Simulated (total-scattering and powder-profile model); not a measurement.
# Pair distribution function of Mn₂SiSe₄

Mn₂SiSe₄, orthorhombic, space group Pnma (No. 62), with a = 13.350 Å, b = 7.801 Å and c = 6.247 Å (computed by DFT). The reduced pair distribution function G(r) below was computed from this structure for X-rays, with data up to Q = 30 Å⁻¹.

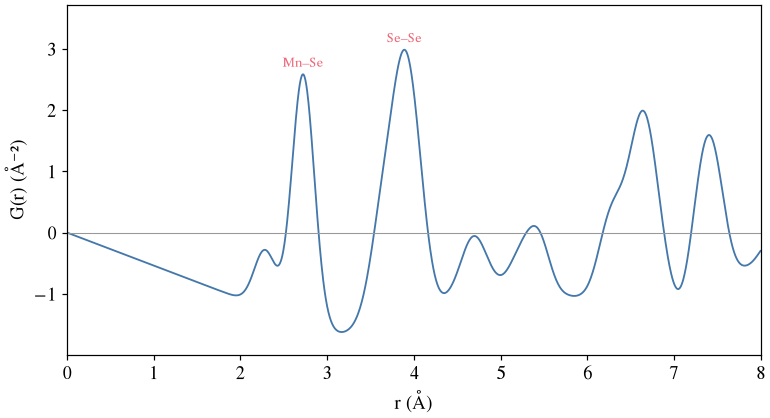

Si–Se pairs make the first peak, at 2.28 Å. In the structure Si has four Se neighbours at 2.26 to 2.30 Å. Next come Mn–Se pairs at 2.69 to 2.75 Å. With X-rays a pair counts by the product of its electrons: Se–Se weighs 5.9 times as much as Si–Si. Below the first distance there are no pairs, so G(r) falls along −4πρ₀r, here with ρ₀ = 0.043 atoms/Å³.
